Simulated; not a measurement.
# CH₅FNSi radical: one molecule under many settings

How do the results and run time of CH₅FNSi radical respond when the settings are drawn wide?

Program: an electronic-structure code, Gaussian basis. Level of theory: the settings change from run to run. These are calculated values, not measurements.

## (1) The molecule

The geometry comes from an earlier relaxation with PBE0-D4 in a triple-zeta def2 set; it is a stationary point, not always the lowest conformer.

SMILES `[CH2][SiH](N)F`, 9 atoms, charge 0, spin multiplicity 2.

Atoms are counted from 1 here; the program's logs count them from 0.

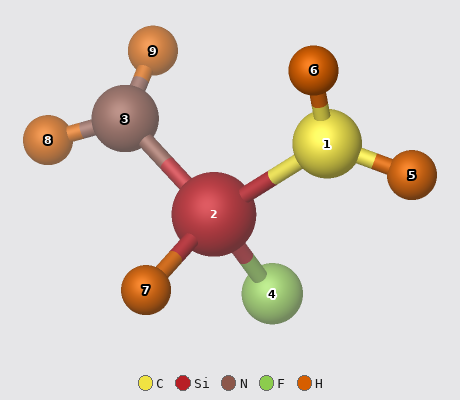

The geometry (carbon yellow, silicon red, nitrogen brown, fluorine green, hydrogen orange); atoms are numbered from 1 in the order of the file.

## (2) PBEsol/6-31G*

This run has D3(BJ) with three-body dispersion, high accuracy, the search for lower states set to light.

in.yaml

```yaml
crystal:
  periodic: [false, false, false]
  atoms:
    - {symbol: C, position_ang: [-0.637786, 1.275813, -0.546224]}
    - {symbol: Si, position_ang: [0.441949, -0.191692, -0.355862]}
    - {symbol: N, position_ang: [0.140371, -0.936780, 1.140634]}
    - {symbol: F, position_ang: [0.159551, -1.124016, -1.634049]}
    - {symbol: H, position_ang: [-1.062507, 1.564403, -1.502517]}
    - {symbol: H, position_ang: [-0.847688, 1.955079, 0.273938]}
    - {symbol: H, position_ang: [1.895620, 0.098901, -0.404131]}
    - {symbol: H, position_ang: [0.794615, -1.591469, 1.536423]}
    - {symbol: H, position_ang: [-0.795724, -1.096540, 1.474687]}
basis:
  gaussian: {orbitals: "6-31G*"}
magnetization: {spin_polarized: true, initial_magnetization: 1}
hamiltonian: {xc: {name: PBEsol}, dispersion: d3bjatm}
accuracy: high
scf: {lower_state_search: light}
```

Command:

```bash
$ dft run in.yaml --threads 4 --pin off --events-out ev --progress --plain --max-ram 10444MiB
```

The log of the run:

```text
Functional definition: PBEsol
  name "PBEsol"
  cite "Perdew et al., Phys. Rev. Lett. 100, 136406 (2008) doi:10.1103/PhysRevLett.100.136406"
  cite "Perdew, Burke & Ernzerhof, Phys. Rev. Lett. 77, 3865 (1996) doi:10.1103/PhysRevLett.77.3865"
  parent pbesol
  exchange = pbesol_x
  correlation = pbesol_c
1668 factors; integrals over basis functions are off by at most 3.8e-9 eV
mean field evaluation 1: about -13149.9808 eV, gradient 5.0e1 eV
mean field evaluation 2: about -13126.7388 eV, gradient 8.1e1 eV
mean field evaluation 4: about -13159.7147 eV, gradient 5.4e0 eV
mean field evaluation 8: about -13159.8344 eV, gradient 1.5e-1 eV
mean field evaluation 16: about -13159.8346 eV, gradient 5.5e-6 eV
mean field -13159.83455138 eV, -483.6149997071 hartree, gradient 3.0e-8 eV, S^2 0.752787; 0 other end points of the search recorded, 0 dependent functions left out
reference -13159.83455471 eV, -483.6149998295 hartree; 21, 20 occupied and 53, 54 virtual orbitals, 1668 factors
Total energy: -13159.89411629 eV, -483.6171886771 hartree
```

It took 2.4 s on 4 threads of Arm Neoverse V1, shared host; peak memory 0.25 GiB.

⟨S²⟩ 0.753.

## (3) revPBE/def2-SVPD

Options: atoms shaken by 0.15 Å, a grid of angular degree 47, finite nuclei, relativity set to none.

in.yaml

```yaml
crystal:
  periodic: [false, false, false]
  atoms:
    - {symbol: C, position_ang: [-0.571590, 1.367975, -0.753827]}
    - {symbol: Si, position_ang: [0.595644, -0.146686, -0.286431]}
    - {symbol: N, position_ang: [0.047124, -0.834695, 1.362456]}
    - {symbol: F, position_ang: [0.519463, -1.148814, -1.632731]}
    - {symbol: H, position_ang: [-1.139092, 1.697690, -1.659833]}
    - {symbol: H, position_ang: [-0.921527, 2.071099, 0.184799]}
    - {symbol: H, position_ang: [1.918968, -0.098572, -0.279334]}
    - {symbol: H, position_ang: [0.855107, -1.290538, 1.289618]}
    - {symbol: H, position_ang: [-0.997153, -1.107125, 1.433218]}
basis:
  gaussian: {orbitals: def2-SVPD, final_grid: {core_spheres: 20, valence_spheres: 16, degree: 47}, nuclear_model: gaussian}
magnetization: {spin_polarized: true, initial_magnetization: 1}
hamiltonian: {xc: {name: revPBE}, pseudopotentials: {relativity: none}}
```

Launched as before.

The log of the run:

```text
Functional definition: revPBE
  name "revPBE"
  cite "Zhang & Yang, Phys. Rev. Lett. 80, 890 (1998) doi:10.1103/PhysRevLett.80.890"
  cite "Perdew, Burke & Ernzerhof, Phys. Rev. Lett. 77, 3865 (1996) doi:10.1103/PhysRevLett.77.3865"
  parameter kappa = 1.245
  parameter beta = 0.06672455060314922
  exchange = pbe_x(kappa = kappa, mu = beta*pi^2/3)
  correlation = pbe_c(beta = beta)
1077 factors; their error is unknown
mean field evaluation 1: about -13181.7971 eV, gradient 5.1e1 eV
mean field evaluation 2: about -13143.1943 eV, gradient 9.6e1 eV
mean field evaluation 4: about -13192.0768 eV, gradient 9.0e0 eV
mean field evaluation 8: about -13192.4595 eV, gradient 2.5e-1 eV
mean field evaluation 16: about -13192.4187 eV, gradient 1.9e-4 eV
mean field -13192.41872203 eV, -484.8124458921 hartree, gradient 8.7e-5 eV, S^2 0.754407; 0 other end points of the search recorded, 0 dependent functions left out
reference -13192.41877801 eV, -484.8124479492 hartree; 21, 20 occupied and 106, 107 virtual orbitals, 1077 factors
Total energy: -13192.41877801 eV, -484.8124479492 hartree
```

It took 2.9 s on 4 threads of Arm Neoverse V1, shared host.

⟨S²⟩ 0.754.

## (4) revPBE0/aug-pcseg-2

Set apart from the defaults: atoms shaken by 0.15 Å, density fitting with cc-pVTZ-jkfit, D3(BJ) dispersion.

in.yaml

```yaml
crystal:
  periodic: [false, false, false]
  atoms:
    - {symbol: C, position_ang: [-0.680656, 1.542334, -0.483322]}
    - {symbol: Si, position_ang: [0.769705, 0.078690, -0.482035]}
    - {symbol: N, position_ang: [0.019915, -1.296279, 1.388668]}
    - {symbol: F, position_ang: [0.032420, -0.985443, -1.518354]}
    - {symbol: H, position_ang: [-1.051700, 1.503418, -1.541514]}
    - {symbol: H, position_ang: [-0.756323, 1.917212, 0.346003]}
    - {symbol: H, position_ang: [2.032521, 0.048417, -0.523894]}
    - {symbol: H, position_ang: [0.825161, -1.534720, 1.579164]}
    - {symbol: H, position_ang: [-0.988538, -0.689914, 1.448624]}
basis:
  gaussian: {orbitals: aug-pcseg-2, fitting: {mean_field: cc-pVTZ-jkfit}}
magnetization: {spin_polarized: true, initial_magnetization: 1}
hamiltonian: {xc: {name: revPBE0}, dispersion: d3bj}
output: {forces: true}
```

Launched as before.

The log of the run (excerpt; [...] marks lines left out):

```text
Functional definition: revPBE0
  name "revPBE0"
  cite "Zhang & Yang, Phys. Rev. Lett. 80, 890 (1998) doi:10.1103/PhysRevLett.80.890"
  cite "Adamo & Barone, J. Chem. Phys. 110, 6158 (1999) doi:10.1063/1.478522"
  cite "Perdew, Burke & Ernzerhof, Phys. Rev. Lett. 77, 3865 (1996) doi:10.1103/PhysRevLett.77.3865"
[...]
508 factors; integrals over basis functions are off by at most 8.2e-1 eV
[...]
mean field -13195.53938211 eV, -484.9271280347 hartree, gradient 2.7e-5 eV, S^2 0.760820; 2 other end points of the search recorded, 0 dependent functions left out
[...]
reference -13195.53944873 eV, -484.9271304829 hartree; 21, 20 occupied and 282, 283 virtual orbitals, 508 factors
Total energy: -13195.90210828 eV, -484.9404579756 hartree
Atom 0 at    -0.680656     1.542334    -0.483322 Å, force     4.431116    -6.963376   -10.258296 eV/Å
Atom 1 at     0.769705     0.078690    -0.482035 Å, force   -11.353061    -2.185304     2.291637 eV/Å
Atom 2 at     0.019915    -1.296279     1.388668 Å, force   -13.394318     7.175862    -7.183650 eV/Å
Atom 3 at     0.032420    -0.985443    -1.518354 Å, force     1.360129     1.215733     0.109869 eV/Å
Atom 4 at    -1.051700     1.503418    -1.541514 Å, force    -0.403616     0.820557     1.740861 eV/Å
Atom 5 at    -0.756323     1.917212     0.346003 Å, force    -1.838325     4.837730     8.473351 eV/Å
Atom 6 at     2.032521     0.048417    -0.523894 Å, force     6.403424     0.182714    -0.439559 eV/Å
Atom 7 at     0.825161    -1.534720     1.579164 Å, force     9.773497    -2.446236     4.265402 eV/Å
Atom 8 at    -0.988538    -0.689914     1.448624 Å, force     5.021153    -2.637681     1.000384 eV/Å
Dipole moment:     0.289438     0.707452    -0.152781 e Å
```

Run time: 9.5 s. Hardware: 4 threads of Arm Neoverse V1, shared host; peak memory 0.59 GiB.

Largest force 16.808 eV/Å, dipole 3.74 D, ⟨S²⟩ 0.761.

## (5) rPW86-PBE/def2-TZVP

This run has multiplicity 4, D3(BJ) dispersion.

in.yaml

```yaml
crystal:
  periodic: [false, false, false]
  atoms:
    - {symbol: C, position_ang: [-0.637786, 1.275813, -0.546224]}
    - {symbol: Si, position_ang: [0.441949, -0.191692, -0.355862]}
    - {symbol: N, position_ang: [0.140371, -0.936780, 1.140634]}
    - {symbol: F, position_ang: [0.159551, -1.124016, -1.634049]}
    - {symbol: H, position_ang: [-1.062507, 1.564403, -1.502517]}
    - {symbol: H, position_ang: [-0.847688, 1.955079, 0.273938]}
    - {symbol: H, position_ang: [1.895620, 0.098901, -0.404131]}
    - {symbol: H, position_ang: [0.794615, -1.591469, 1.536423]}
    - {symbol: H, position_ang: [-0.795724, -1.096540, 1.474687]}
basis:
  gaussian: {orbitals: def2-TZVP}
magnetization: {spin_polarized: true, initial_magnetization: 3}
hamiltonian: {xc: {name: rPW86-PBE}, dispersion: d3bj}
```

Launched as before.

The log of the run:

```text
Functional definition: rPW86-PBE
  name "rPW86-PBE"
  cite "Murray, Lee & Langreth, J. Chem. Theory Comput. 5, 2754 (2009) doi:10.1021/ct900365q"
  cite "Perdew, Burke & Ernzerhof, Phys. Rev. Lett. 77, 3865 (1996) doi:10.1103/PhysRevLett.77.3865"
  parent pbe
  exchange = rpw86_x
  correlation = pbe_c
963 factors; their error is unknown
mean field evaluation 1: about -13199.6820 eV, gradient 6.4e1 eV
mean field evaluation 2: about -13130.9987 eV, gradient 1.2e2 eV
mean field evaluation 4: about -13210.6512 eV, gradient 3.5e1 eV
mean field evaluation 8: about -13218.2837 eV, gradient 1.6e0 eV
mean field evaluation 16: about -13218.2723 eV, gradient 3.8e-3 eV
mean field evaluation 32: about -13217.4308 eV, gradient 6.7e0 eV
mean field -13218.27228955 eV, -485.7625469740 hartree, gradient 1.5e-5 eV, S^2 3.755225; 6 other end points of the search recorded, 0 dependent functions left out
reference -13218.27240540 eV, -485.7625512318 hartree; 22, 19 occupied and 138, 141 virtual orbitals, 963 factors
Total energy: -13218.43149593 eV, -485.7683977008 hartree
```

Wall time 9 s (4 threads of Arm Neoverse V1, shared host); peak memory 0.35 GiB.

⟨S²⟩ 3.755.

## (6) r2SCANh/cc-pVTZ-DK

This run has charge +1, multiplicity 1.

in.yaml, as its differences from that of step 5:

```diff
@@ -13,4 +13,4 @@
 basis:
-  gaussian: {orbitals: def2-TZVP}
-magnetization: {spin_polarized: true, initial_magnetization: 3}
-hamiltonian: {xc: {name: rPW86-PBE}, dispersion: d3bj}
+  gaussian: {orbitals: cc-pVTZ-DK}
+total_charge: 1
+hamiltonian: {xc: {name: r2SCANh}}
```

The command is unchanged.

The log of the run (excerpt; [...] marks lines left out):

```text
Functional definition: r2SCANh
  name "r2SCANh"
  cite "Bursch, Neugebauer, Ehlert & Grimme, J. Chem. Phys. 156, 134105 (2022) doi:10.1063/5.0086040"
  cite "Furness, Kaplan, Ning, Perdew & Sun, J. Phys. Chem. Lett. 11, 8208 (2020) doi:10.1021/acs.jpclett.0c02405"
  cite "Furness, Kaplan, Ning, Perdew & Sun, J. Phys. Chem. Lett. 11, 9248 (2020) doi:10.1021/acs.jpclett.0c03077"
  parent r2scan
[...]
1058 factors; their error is unknown
[...]
mean field -13213.36779386 eV, -485.5823100819 hartree, gradient 1.8e-5 eV, S^2 0.000000; 1 other end points of the search recorded, 0 dependent functions left out
reference -13213.36780342 eV, -485.5823104333 hartree; 20, 20 occupied and 174, 174 virtual orbitals, 1058 factors
Total energy: -13213.36780342 eV, -485.5823104333 hartree
Relativity: scalar
```

Wall time 6.5 s (4 threads of Arm Neoverse V1, shared host); peak memory 0.42 GiB.

(Part 1 of 2 ends here.)
